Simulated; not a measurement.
# BNH+ (quintet): correlated methods under varied settings

What do other methods and options give for BNH+ (quintet) at this geometry, and how long do they take?

Program: an electronic-structure code, Gaussian basis. Level of theory: the settings change from run to run. These are calculated values, not measurements.

18 further runs of the same task are left out: 9 that didn't finish, 9 set aside as unsound or not needed.

### 1 What is computed

The geometry is a PBE0/def2-TZVP stationary point (not a proven minimum) of the parent state, kept for this charge and spin.

3 atoms, charge 1, spin multiplicity 5.

Atoms are counted from 1 here; the program's logs count them from 0.

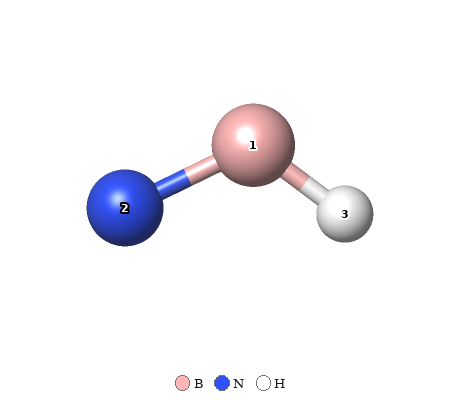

The geometry (boron pink, nitrogen blue, hydrogen white); atoms are numbered from 1 in the order of the file.

### 2 CASSCF(4,6)/STO-3G

Contents of in.yaml:

```yaml
crystal:
  periodic: [false, false, false]
  atoms:
    - {symbol: B, position_ang: [0.000000, -0.185227, 0.772970]}
    - {symbol: N, position_ang: [0.000000, 0.087426, -0.705019]}
    - {symbol: H, position_ang: [0.000000, 0.771807, 1.506451]}
basis:
  gaussian: {orbitals: STO-3G}
total_charge: 1
magnetization: {spin_polarized: false, initial_magnetization: 4}
correlation: {active_space: {window: {electrons: 4, orbitals: 6}}}
scf: {lower_state_search: off}
output: {forces: true}
```

Command:

```bash
dft run in.yaml --threads 1 --pin off --events-out ev --progress --plain --max-ram 2393MiB
```

Output:

```text
Functional definition: HF
  name "HF"
  cite "Fock, Z. Phys. 61, 126 (1930) doi:10.1007/BF01340294"
  parent pbe
  exchange = exact_x
  correlation = 0
these checks for a lower state are left out or cut short: stability, starts, cluster_reference, orbital_swaps, neighbouring_geometries, increment
142 factors; integrals over basis functions are off by at most 2.6e-5 eV
mean field evaluation 1: about -2126.8378 eV, gradient 7.0e0 eV
mean field evaluation 2: about -2126.8698 eV, gradient 7.0e0 eV
mean field evaluation 4: about -2128.6879 eV, gradient 3.5e0 eV
mean field evaluation 8: about -2128.9937 eV, gradient 3.6e-2 eV
mean field -2128.99248923 eV, -78.2390308962 hartree, gradient 1.7e-6 eV, S^2 6.000000; 0 other end points of the search recorded, 0 dependent functions left out
reference -2128.99248923 eV, -78.2390308962 hartree; 8, 4 occupied and 3, 7 virtual orbitals, 142 factors
state -2129.01557540 eV, -78.2398792972 hartree
the calculation of the forces begins
Total energy: -2129.01557540 eV, -78.2398792972 hartree
Atom 0 at     0.000000    -0.185227     0.772970 Å, force    -0.000000    -1.056028     6.699690 eV/Å
Atom 1 at     0.000000     0.087426    -0.705019 Å, force     0.000000     1.473746    -5.738385 eV/Å
Atom 2 at     0.000000     0.771807     1.506451 Å, force     0.000000    -0.417719    -0.961305 eV/Å
Dipole moment:     0.000000    -0.003818    -0.102073 e Å
Checks for a lower state left out: stability, starts, cluster_reference, orbital_swaps, neighbouring_geometries, increment
```

It took 0.09 s on 1 thread of Arm Neoverse V1, shared host.

From the report: 15 determinants; active occupations 1.00, 1.00, 1.00, 1.00, 0.00, 0.00.

### 3 CCSD on UHF/def2-SVP

Contents of in.yaml:

```yaml
crystal:
  periodic: [false, false, false]
  atoms:
    - {symbol: B, position_ang: [0.000000, -0.185227, 0.772970]}
    - {symbol: N, position_ang: [0.000000, 0.087426, -0.705019]}
    - {symbol: H, position_ang: [0.000000, 0.771807, 1.506451]}
basis:
  gaussian: {orbitals: def2-SVP}
total_charge: 1
magnetization: {spin_polarized: true, initial_magnetization: 4}
correlation: {method: ccsd, electrons: outside_noble_gas}
accuracy: high
```

The command is unchanged.

Output, cut to the lines that bear on the results:

```text
Functional definition: HF
  name "HF"
  cite "Fock, Z. Phys. 61, 126 (1930) doi:10.1007/BF01340294"
  parent pbe
[...]
696 factors; integrals over basis functions are off by at most 3.2e-9 eV
[...]
mean field -2152.75518658 eV, -79.1122939170 hartree, gradient 2.3e-8 eV, S^2 6.006283; 1 other end points of the search recorded, 0 dependent functions left out
determinant -2152.75518658 eV, -79.1122939170 hartree, with singles and doubles -2156.53507466 eV, -79.2512022417 hartree
determinant -2150.50747955 eV, -79.0296922072 hartree, with singles and doubles -2154.37948461 eV, -79.1719857686 hartree
2 core orbitals not correlated: weight in the atoms' cores, before any rotation towards them, 1.000 or more for the frozen orbitals, at most 0.000 for the correlated occupied ones
reference -2152.75518658 eV, -79.1122939170 hartree; 6, 2 occupied and 25, 29 virtual orbitals, 696 factors
second order -2.99266070 eV of doubles, -0.00000000 eV of singles
cycle   1  -3.77946338 eV  change    4.2e-4 eV  update   1.7e-3
[...]
cycle  22  -3.78098852 eV  change   2.4e-10 eV  update  2.7e-10
Total energy: -2156.53617510 eV, -79.2512426824 hartree
```

It took 1.1 s on 1 thread of Arm Neoverse V1, shared host.

From the report: ⟨S²⟩ of the determinant 6.006 (pure quintet: 6.00); correlation -3.7810 eV; T1 0.033; largest double amplitude 0.04.

### 4 CCSDT on UHF/def2-SVP

Edit in.yaml of step 3 so:

```diff
@@ -10,3 +10,2 @@
 magnetization: {spin_polarized: true, initial_magnetization: 4}
-correlation: {method: ccsd, electrons: outside_noble_gas}
-accuracy: high
+correlation: {method: ccsdt, electrons: all}
```

Same command.

Output, cut to the lines that bear on the results:

```text
Functional definition: HF
  name "HF"
  cite "Fock, Z. Phys. 61, 126 (1930) doi:10.1007/BF01340294"
  parent pbe
[...]
600 factors; integrals over basis functions are off by at most 2.0e-7 eV
[...]
mean field -2152.75518654 eV, -79.1122939154 hartree, gradient 1.6e-6 eV, S^2 6.006283; 1 other end points of the search recorded, 0 dependent functions left out
determinant -2152.75518654 eV, -79.1122939154 hartree, with singles and doubles -2156.62838364 eV, -79.2546312837 hartree
determinant -2150.50747949 eV, -79.0296922051 hartree, with singles and doubles -2154.47467785 eV, -79.1754840558 hartree
reference -2152.75518654 eV, -79.1122939154 hartree; 8, 4 occupied and 25, 29 virtual orbitals, 600 factors
second order -3.09140400 eV of doubles, -0.00000000 eV of singles
cycle   1  -3.61072257 eV  change   -5.2e-1 eV  update   5.6e-2
[...]
cycle  19  -3.98080420 eV  change    1.6e-7 eV  update   2.6e-7
Total energy: -2156.73599074 eV, -79.2585857716 hartree
```

It took 7.5 s on 1 thread of Arm Neoverse V1, shared host.

From the report: ⟨S²⟩ of the determinant 6.006 (pure quintet: 6.00); correlation -3.9808 eV; T1 0.030; largest double amplitude 0.05.

### 5 CCSDT(Q) on UHF/6-31G*

Edit in.yaml of step 4 so:

```diff
@@ -7,5 +7,7 @@
 basis:
-  gaussian: {orbitals: def2-SVP}
+  gaussian: {orbitals: "6-31G*"}
 total_charge: 1
 magnetization: {spin_polarized: true, initial_magnetization: 4}
-correlation: {method: ccsdt, electrons: all}
+hamiltonian: {pseudopotentials: {relativity: scalar}}
+correlation: {method: ccsdt_q, electrons: outside_noble_gas}
+output: {forces: true}
```

Launched as before.

Output, cut to the lines that bear on the results:

```text
Functional definition: HF
  name "HF"
  cite "Fock, Z. Phys. 61, 126 (1930) doi:10.1007/BF01340294"
  parent pbe
[...]
554 factors; integrals over basis functions are off by at most 1.3e-7 eV
[...]
mean field -2155.53610167 eV, -79.2144906616 hartree, gradient 2.7e-6 eV, S^2 6.006114; 1 other end points of the search recorded, 0 dependent functions left out
determinant -2155.53610167 eV, -79.2144906616 hartree, with singles and doubles -2159.25706949 eV, -79.3512337068 hartree
determinant -2153.22068353 eV, -79.1294006142 hartree, with singles and doubles -2157.06019306 eV, -79.2704999871 hartree
2 core orbitals not correlated: weight in the atoms' cores, before any rotation towards them, 1.000 or more for the frozen orbitals, at most 0.000 for the correlated occupied ones
reference -2155.53610167 eV, -79.2144906616 hartree; 6, 2 occupied and 24, 28 virtual orbitals, 554 factors
second order -2.92538817 eV of doubles, -0.00000000 eV of singles
cycle   1  -3.43617832 eV  change   -5.1e-1 eV  update   5.8e-2
[...]
cycle  17  -3.83066657 eV  change    3.1e-7 eV  update   7.9e-7
perturbative correction -0.00297018 eV, -0.0001091520 hartree
[...]
Total energy: -2159.36973842 eV, -79.3553742135 hartree
Relativity: scalar
Atom 0 at     0.000000    -0.185227     0.772970 Å, force    -0.000000    -1.715215     4.166561 eV/Å
Atom 1 at     0.000000     0.087426    -0.705019 Å, force    -0.000000     1.201830    -3.781239 eV/Å
Atom 2 at     0.000000     0.771807     1.506451 Å, force    -0.000000     0.513386    -0.385322 eV/Å
Dipole moment:    -0.000000     0.100216     0.038106 e Å
```

Wall time 34 s (1 thread of Arm Neoverse V1, shared host); peak memory 0.48 GiB.

From the report: ⟨S²⟩ of the determinant 6.006 (pure quintet: 6.00); correlation -3.8336 eV; T1 0.041; largest double amplitude 0.06.

### 6 All runs side by side

| level | correlated | functions | energy (eV) | time |
| --- | --- | --- | --- | --- |
| CASSCF(4,6)/STO-3G |  | 11 | -2129.0156 | 0.09 s |
| CCSD on UHF/def2-SVP | outside noble gas | 33 | -2156.5362 | 1.1 s |
| CCSDT on UHF/def2-SVP | all | 33 | -2156.7360 | 7.5 s |
| CCSDT(Q) on UHF/6-31G* (relativity set) | outside noble gas | 32 | -2159.3697 | 34 s |

### 7 Results

| quantity | value |
| --- | --- |
| runs | 4 |
| quickest | CASSCF(4,6)/STO-3G, 0.09 s |
| slowest | CCSDT(Q) on UHF/6-31G* (relativity set), 34 s |

What this shows: Total energies in different bases, with other cores or another treatment of relativity can't be set against each other. CCSDT(Q) on UHF/6-31G* (relativity set) took 378 times as long as CASSCF(4,6)/STO-3G; the jobs differ in more than the method.
